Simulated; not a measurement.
# Single-point calculation of C₈H (charge +1)

- system: C₈H (defect cell, 9 atoms in the cell, total charge +1)
- method: DFT LDA+D3(BJ), scalar-relativistic, plane waves, PAW, PAW set soft_1, no spin polarisation

The structure derives from an entry of the Crystallography Open Database. Figures and captions count atoms from 1; the log counts them from 0 in places.

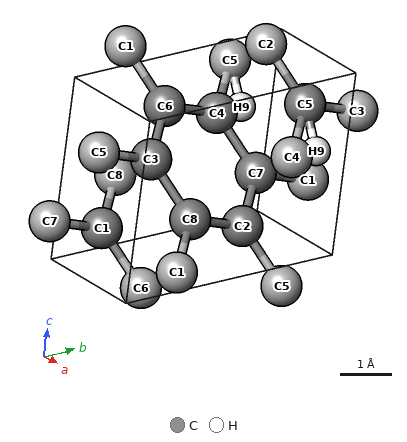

**Figure 1.** The structure as given in the input (ball-and-stick view of the cell of the calculation, seen slightly off an axis; neighbours outside the cell are drawn fainter; atoms are numbered from 1 in the order of the input).

## Input
```yaml
crystal:
  lattice:
    - [-2.4450664471, -1.4116597714, 3.0812418551]
    - [2.4450664471, -1.4116597714, 3.0812418551]
    - [0.0, 2.8233195428, 3.0812418551]
  atoms:
    - { symbol: C, position: [0.1665065025, 0.1665065025, 0.1665065025] }
    - { symbol: C, position: [0.6665065025, 0.6665065025, 0.1665065025] }
    - { symbol: C, position: [0.6665065025, 0.1665065025, 0.6665065025] }
    - { symbol: C, position: [0.1665065025, 0.6665065025, 0.6665065025] }
    - { symbol: C, position: [0.8334934975, 0.8334934975, 0.8334934975] }
    - { symbol: C, position: [0.3334934975, 0.3334934975, 0.8334934975] }
    - { symbol: C, position: [0.3334934975, 0.8334934975, 0.3334934975] }
    - { symbol: C, position: [0.8334934975, 0.3334934975, 0.3334934975] }
    - { symbol: H, position: [1.0418268309, 0.8334934975, 0.6251601642] }
total_charge: 1
basis:
  ecutwfc: 420
kpoints:
  mp_grid: { grid: [6, 6, 6] }
hamiltonian:
  xc: lda
  pseudopotentials: { kind: paw, paw: { folder: soft_1 } }
  dispersion: d3bj
scf:
  occupations: { method: gaussian, width: 0.05 }
output:
  forces: true
  stress: true
  eigenvalues: true
  write_density: true
  write_potential: true
  elf: true
  volumetric_format: npy
```

Run on 4 threads of Arm Neoverse N1, 98 GiB of memory available, shared host.

Launch command:
```bash
dft run input.yaml --threads 4 --pin off --max-ram 8192MiB --backend cpu --events-out ev --progress --plain --runs-dir out
```

## Output
```
Warning: [file] the record states the generating functional pbe (its physics header spells it `PBE`), which answers neither for hamiltonian.xc's functional nor for the lda family's — results may be inconsistent (PPs are generated against a specific XC)
Warning: [file] the record states the generating functional pbe (its physics header spells it `PBE`), which answers neither for hamiltonian.xc's functional nor for the lda family's — results may be inconsistent (PPs are generated against a specific XC)
Warning: the engine holds no damping parameters fitted to this dispersion correction and functional, so the run takes those fitted to pbe (hamiltonian.dispersion, under Limitations)
Engine: dft, aarch64-unknown-linux-gnu
Pseudopotentials: kind: paw
Pseudopotential: C, paw, valence charge 4, recommended cutoff 420 eV (normal), [file]
Pseudopotential: H, paw, valence charge 1, recommended cutoff 420 eV (normal), [file]
Functional definition: SPW92
  exchange = slater_x
  correlation = pw_c
Crystal: 9 atoms, lattice volume = 63.811 Å³
Basis set: ecut = 420 eV, 1241 PW (Γ)
Bands: 25, of which v1, the nominal top of the filled ones, is band 16 counted from 1 (15 counted from 0)
Symmetry: 1 space group operations
Space group: P1 (ITA 1), of the structure as read, at distance tolerance 4.0e-5 Å
k-points: 112 of 216 (time reversal used)
Non-local potential: C, projectors of the file, l = 0: 2, l = 1: 2, l = 2: 1
Non-local potential: H, projectors of the file, l = 0: 2, l = 1: 1
PAW form: soft (Blöchl's): semilocal exchange-correlation on the pseudo side does not see the compensation charge
PAW frozen core: C, regenerated for the run's functional, and the local potential with it (the file was generated under x = pbe(κ = 0.804, μ = 0.2195149727645171), c = pbe(β = 0.06672455060314922))
PAW one-centre angular grid: C, 110 points (default); XC on 64 Gauss nodes
PAW one-centre angular grid: H, 110 points (default); XC on 64 Gauss nodes
Initial density: superposition of atomic densities (chi_scale 0.1, normalization cell, long waves kept (reshape's long-wave potential 0.03 eV rms))
Initial wavefunctions: pseudopotential atomic-orbital guess
Functional: x = slater, c = lda
SCF iter   1: F=—  HF=-1966.196766 eV  |F-HF|=—  |Δ(HF+E_count)|=         —  Δρ=1.71e-1  dr2=1.59e1  ethr=3.10e-3  ⟨swp⟩=6.0  Hψ=13855  notcnv=0  defer=18
preconditioner: auto → none  [insulator: Δε(μ)=0.710 eV  Ē_g=17.150 eV  σ=0.050 eV  W_gap=1.00  n_scr=14 (ndim 8)  ℏωp=26.3 eV  f_vac=0.000  D(μ)=0.00/eV (n_scr^D=0)  ε∞_Penn≈3.4]
SCF iter   2: F=—  HF=-1959.635275 eV  |F-HF|=—  |Δ(HF+E_count)|=    6.56e0  Δρ=6.32e-2  dr2=1.87e0  ethr=3.10e-3  ⟨swp⟩=3.0  Hψ=6600  notcnv=0  defer=452
SCF iter   3: F=—  HF=-1958.839427 eV  |F-HF|=—  |Δ(HF+E_count)|=   7.96e-1  Δρ=7.80e-3  dr2=1.43e-2  ethr=3.10e-3  ⟨swp⟩=2.2  Hψ=6054  notcnv=0  defer=444
SCF iter   4: F=—  HF=-1958.836307 eV  |F-HF|=—  |Δ(HF+E_count)|=   3.12e-3  Δρ=1.06e-3  dr2=7.35e-4  ethr=4.46e-5  ⟨swp⟩=2.5  Hψ=4629  notcnv=0  defer=444
SCF iter   5: F=—  HF=-1958.836032 eV  |F-HF|=—  |Δ(HF+E_count)|=   2.75e-4  Δρ=1.85e-4  dr2=1.73e-5  ethr=2.30e-6  ⟨swp⟩=2.1  Hψ=3865  notcnv=0  defer=444
SCF iter   6: F=—  HF=-1958.836025 eV  |F-HF|=—  |Δ(HF+E_count)|=   6.12e-6  Δρ=4.26e-5  dr2=6.00e-7  ethr=5.41e-8  ⟨swp⟩=2.0  Hψ=4475  notcnv=0  defer=444
SCF iter   7: F=-1958.836025 eV  HF=-1958.836025 eV  |F-HF|=1.49e-8  |Δ(HF+E_count)|=   1.30e-7  Δρ=8.80e-6  dr2=2.75e-8  ethr=3.13e-10  ⟨swp⟩=17.4  Hψ=24708  notcnv=0
SCF 1 converged in 7 iterations: F = -1958.836025 eV  dr2 = 2.75e-8
  greatest PAW one-centre occupation: 0.701 electrons in one spin orbital (limit 2), on the C atom at site 3 (counted from 0), in its partial waves of l = 0
```

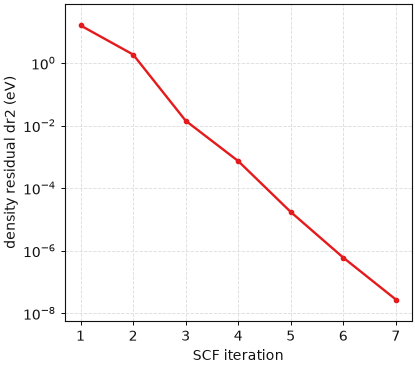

**Figure 2.** Convergence of the self-consistent field: density residual dr2 against the SCF iteration. The residual falls at every step.

```
SCF converged after 7 iterations
Free energy (F): -1958.836025 eV
Harris-Foulkes:  -1958.836025 eV  (|F-HF|=1.49e-8)
Internal energy: -1958.836025 eV  (E = F + TS)
E sigma→0 (E₀):  -1958.836025 eV
Fermi energy:    7.866032 eV
--- Per-component energies (eV) ---
  E_band       = -60.366510
  E_kinetic    = 724.915816
  E_local      = -1080.202036  (includes V_loc(G=0)·N_el)
  E_nonlocal   = 198.658927
  E_hartree    = 316.088655
  E_xc         = -374.814661
  E_vxc        = -463.701261  (∫ρ·V_xc dr)
  E_paw        = -743.311479  (= ΣΔE_a)
  E_vpaw       = -72.216648  (= ΣTr[D̂ρ^β])
  E_aug_tail   = -0.001767  (compensation charges beyond the density's cutoff)
  E_ewald      = -999.281897
  E_disp       = -1.390244  (pairwise vdW)
  E_core_change = 0.502660  (= ΣΔE_core)
  E_smearing   = -0.000000  (= −TS)
  E_closure    = 0.000000  (closes the sum)
  E_deformation_potential = 15.823565  (in the stress; not in F)
  Σ components = -1958.836025   (vs F -1958.836025, Δ=0.00e0)
--- Forces (eV/Å), atoms counted from 1 ---
  atom   1  C      0.26147396    -0.24613303     0.00327219
  atom   2  C     -0.99092767     0.59937326    -0.01780438
  atom   3  C      1.01985884    -0.43454763    -0.00558160
  atom   4  C    -38.68666937     8.36334506    -0.17166361
  atom   5  C      5.14694442     6.52262382     0.00426261
  atom   6  C     -0.30967805     0.81699616     0.02499524
  atom   7  C     -0.68226791    -2.29674173     0.00261241
  atom   8  C      0.14475864    -0.12912684    -0.00586604
  atom   9  H     34.09651240   -13.19581515     0.16575964
  max |Σ_I F_I| component: 2.61e-5 eV/Å
--- Stress (GPa, compression-positive) ---
       83.526059      -7.842344       0.234960
       -7.842344      30.548782      -0.063060
        0.234963      -0.063060       6.055175
  P = ⅓ Tr σ = 40.0433 GPa (400.433 kbar)
--- Band table (eV; the first three rows and the last of 112) ---
  k-point 0: bands = ["-14.9480", "-9.7432", "-6.5386", "-5.9423", "-5.8294", "-5.3383", "-5.1462", "-0.0845", "0.9111", "1.2077", "1.5262", "4.3731", "4.6070", "4.6348", "4.9894", "5.2495", "8.9467", "9.1481", "9.2248", "12.2993", "13.4257", "14.6964", "15.1318", "16.0999", "16.2541"]
  k-point 1: bands = ["-14.8981", "-9.8451", "-7.1588", "-6.5982", "-5.6345", "-4.6933", "-3.7864", "-0.3888", "0.5465", "1.0820", "1.5905", "3.9004", "4.1451", "4.1628", "4.7354", "4.9027", "9.4465", "9.7051", "10.2118", "12.7899", "13.8902", "14.8801", "15.8515", "16.3415", "16.8647"]
  k-point 2: bands = ["-14.7920", "-10.0383", "-7.9993", "-6.9924", "-4.8889", "-3.5762", "-1.9535", "-1.3059", "-0.3846", "1.2299", "1.7882", "2.4084", "3.3137", "3.4301", "4.3135", "4.4279", "10.4979", "10.7455", "12.3110", "13.8298", "14.8778", "15.7091", "16.4848", "17.0814", "17.7656"]
  k-point 111: bands = ["-14.7799", "-9.4683", "-6.7330", "-6.1518", "-6.0070", "-5.5053", "-5.3078", "-1.2090", "-0.0488", "1.0099", "1.3171", "4.3540", "4.5778", "5.5760", "6.0782", "6.3506", "9.8882", "10.0330", "10.1698", "12.8544", "15.1982", "15.7623", "16.3352", "16.3745", "19.5353"]
```

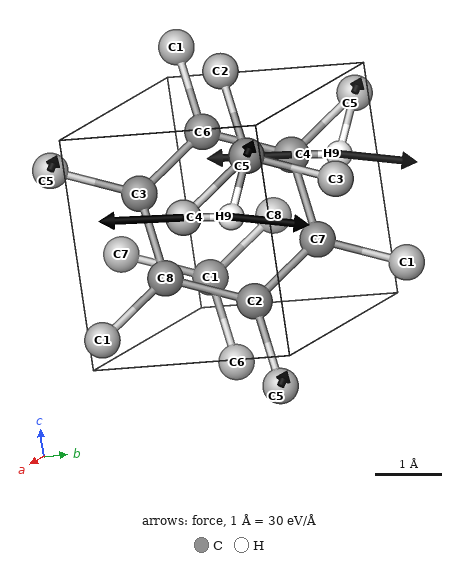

**Figure 3.** Forces on the atoms as black arrows (ball-and-stick view of the cell of the calculation, seen slightly off an axis; neighbours outside the cell are drawn fainter; atoms are numbered from 1 in the order of the input); the smallest are left out. The largest act on C4 (39.58 eV/Å); H9 (36.56 eV/Å). The geometry is not a stationary point of this energy.

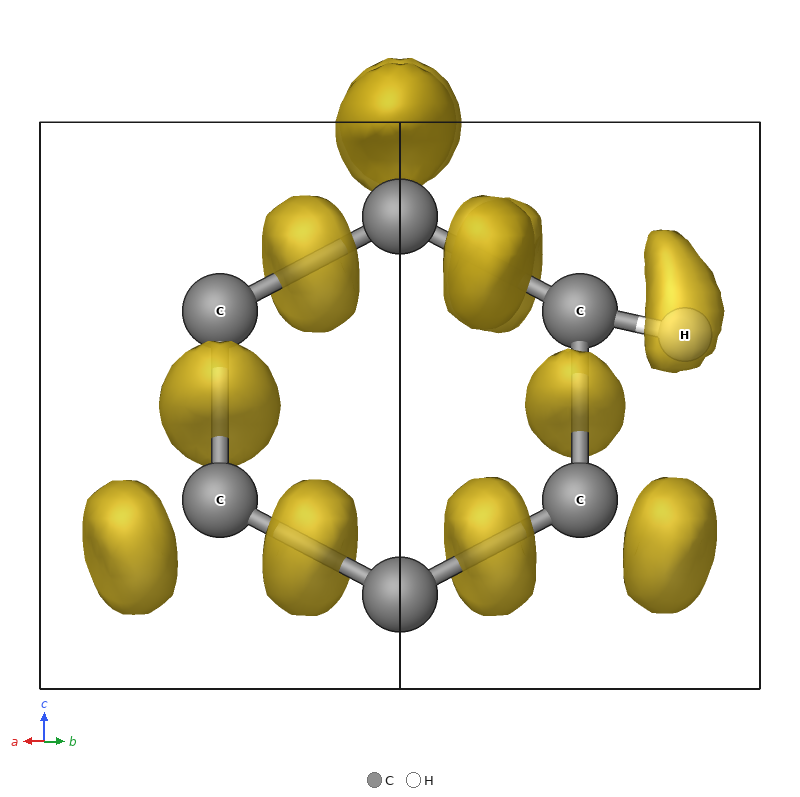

**Figure 4.** Isosurface of the electron localisation function at 0.8 (yellow), seen along [110]. Core shells and regions of very low density are left out. Sticks mark near contacts. The outline is the calculation cell. Along the contacts the grid gives the following. C–H (0.73 Å): the ELF climbs to about 0.90 towards the hydrogen, as it does in any bond to H. C–C (1.41 Å): the ELF peaks at about 0.95 between the atoms (localised, shared-pair bonding). In a PAW calculation such maps are meaningful between the atoms, not at the nuclei.

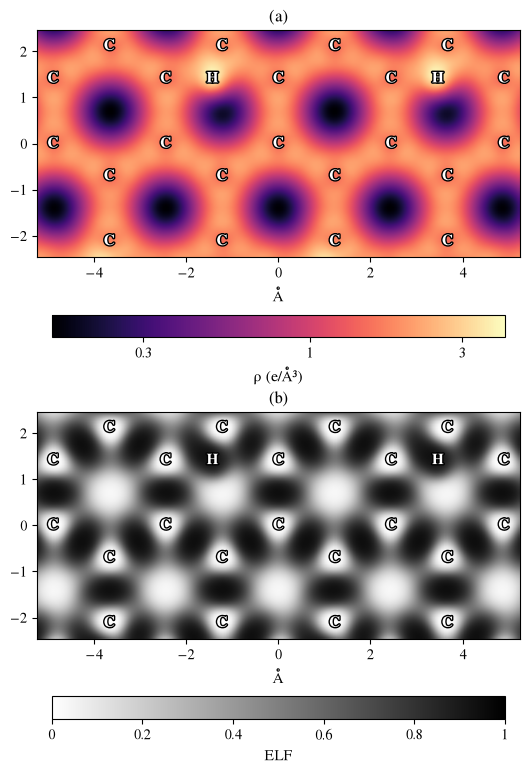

**Figure 5.** (a) valence charge density (pseudo); (b) electron localisation function on the (111) plane of the calculation cell. C–H (0.73 Å): ρ at the midpoint is about 3.1 e/Å³; the ELF climbs to about 0.90 towards the hydrogen. C–C (1.41 Å): the density is about 2.1 e/Å³ at the midpoint, a local maximum along the line; the ELF peaks at about 0.95 between the atoms (a shared electron pair). Away from the nuclei the density in this plane falls to 0.15 e/Å³ at its lowest.

## Results in brief

```csv
quantity,value
outcome,converged
electrons treated,32
free energy,−1958.8360 eV
Fermi energy,7.866 eV
gap on the k-point mesh,0.85 eV
pressure,40.04 GPa
largest force (length of the vector),39.581 eV/Å
wall time,12 s (CPU time 48 s)
peak memory,0.41 GiB
```

Notes on the run: the PAW datasets were made with another functional; the dispersion correction has no parameters fitted for this combination and takes those fitted for PBE.
